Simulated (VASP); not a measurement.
# Band structure of TlCl under strain

TlCl in the cubic space group Fm3̄m, a = 6.439 Å. Calculated in VASP with the LDA functional (8 × 8 × 8 k-points). Changes of the cell edges count from the unstrained cell. Each panel has its zero at its own valence-band top.

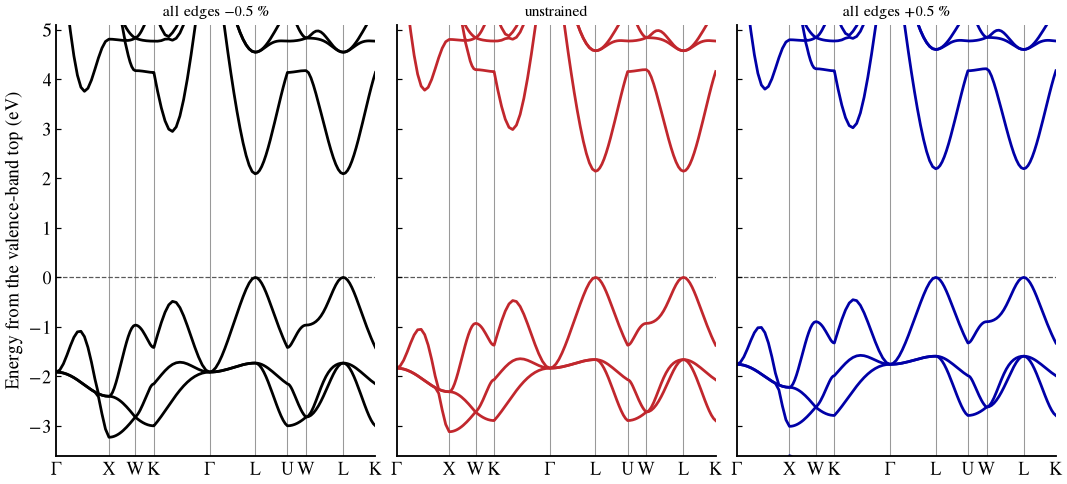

| cell | gap on the path (eV) | smallest vertical gap (eV) | valence top | conduction bottom |
| --- | --- | --- | --- | --- |
| all edges −0.5 % | 2.09 | 2.09 | L | L |
| unstrained | 2.14 | 2.14 | L | L |
| all edges +0.5 % | 2.19 | 2.19 | L | L |

The gap on this path is largest at all edges +0.5 %, 2.19 eV, and smallest at all edges −0.5 %, 2.09 eV. Gaps from LDA tend to fall short of measured ones, often by a third or more. The run leaves out spin–orbit coupling, which for Tl splits and shifts bands noticeably. This is not the usual form of TlCl, which has the space group Pm3̄m.

Run times and hardware (VASP, SCF and bands, LDA, TlCl, 2 atoms, k-mesh 8×8×8, cutoff 400 eV): 3 runs, 22 to 27 s each, on 4 MPI ranks of Intel Xeon 6975P-C (Granite Rapids), shared host.
